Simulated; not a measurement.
# Single-point calculation, with input and output: C$_{2}$H$_{4}$Si$_{2}$

System: C$_{2}$H$_{4}$Si$_{2}$.
Method: RKS PBE0-D4/def2-TZVPP.

The geometry comes from this level: PBE0-D4/def2-TZVP.

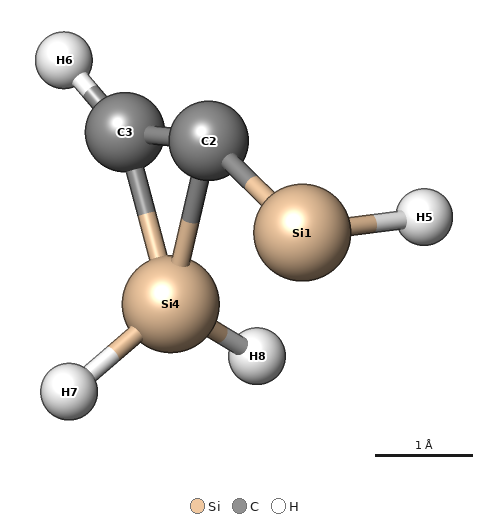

Fig. 1: The input geometry (ball-and-stick view, seen at a tilt; atoms are numbered from 1 in the order of the input).

### Key numbers

```csv
quantity,value
outcome,converged
total energy,−17883.3863 eV
mean-field energy,−17883.2016 eV
dispersion energy,−0.1847 eV
SCF solution under orbital rotations,stable
HOMO,−6.53 eV
LUMO,−1.55 eV
hardware,"2 threads of Arm Neoverse N1, 23 GiB of memory available, shared host"
wall time,6 s (CPU time 11 s)
peak memory,0.41 GiB
```

### Input
```yaml
crystal:
  periodic: [false, false, false]
  atoms:
    - {symbol: Si, position_ang: [-0.920595, 1.498641, -0.914261]}
    - {symbol: C, position_ang: [0.367038, 0.950551, 0.230923]}
    - {symbol: C, position_ang: [1.171451, 0.044543, 0.712369]}
    - {symbol: Si, position_ang: [-0.063823, -0.857959, -0.320556]}
    - {symbol: H, position_ang: [-1.975062, 1.440661, 0.182554]}
    - {symbol: H, position_ang: [2.071694, -0.009092, 1.303840]}
    - {symbol: H, position_ang: [0.461125, -1.438912, -1.571201]}
    - {symbol: H, position_ang: [-1.111828, -1.628433, 0.376335]}
basis:
  gaussian: {orbitals: def2-TZVPP}
hamiltonian: {xc: pbe0, dispersion: d4}
output: {orbitals: {seedname: orbitals}}
```

Launched with:
```bash
dft run in.yaml --threads 2 --pin off --events-out ev --progress --plain --max-ram 4352MiB
```

### The program's output
```
Functional definition: PBE0
  name "PBE0"
  cite "Adamo & Barone, J. Chem. Phys. 110, 6158 (1999) doi:10.1063/1.478522"
  cite "Perdew, Burke & Ernzerhof, Phys. Rev. Lett. 77, 3865 (1996) doi:10.1103/PhysRevLett.77.3865"
  parent pbe
  parameter a = 0.25
  parameter kappa = 0.804
  parameter beta = 0.06672455060314922
  exchange = (1 - a)*pbe_x(kappa = kappa, mu = beta*pi^2/3) + a*exact_x
  correlation = pbe_c(beta = beta)
1178 factors; their error is unknown
mean field evaluation 1: about -17872.8175 eV, gradient 6.4e1 eV
mean field evaluation 2: about -17844.1348 eV, gradient 1.1e2 eV
mean field evaluation 4: about -17883.0137 eV, gradient 6.9e0 eV
mean field evaluation 8: about -17883.1653 eV, gradient 1.6e-1 eV
mean field evaluation 16: about -17883.2016 eV, gradient 1.4e-4 eV
mean field -17883.20158238 eV, -657.1955364830 hartree, gradient 2.7e-5 eV, S^2 0.000000; 0 other end points of the search recorded, 0 dependent functions left out
reference -17883.20161317 eV, -657.1955376145 hartree; 22, 22 occupied and 180, 180 virtual orbitals, 1178 factors
Total energy: -17883.38630872 eV, -657.2023250509 hartree
```

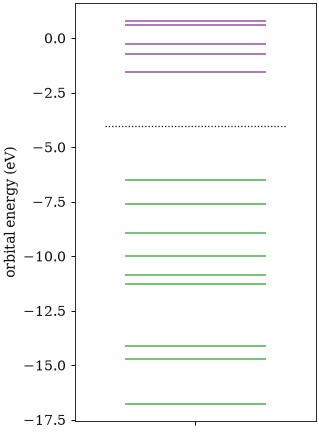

Fig. 2: Orbital energies near the frontier; the dotted line parts filled from empty levels, and levels within 0.02 eV of each other stand side by side. Highest filled −6.53 eV, lowest empty −1.55 eV, 4.98 eV apart.
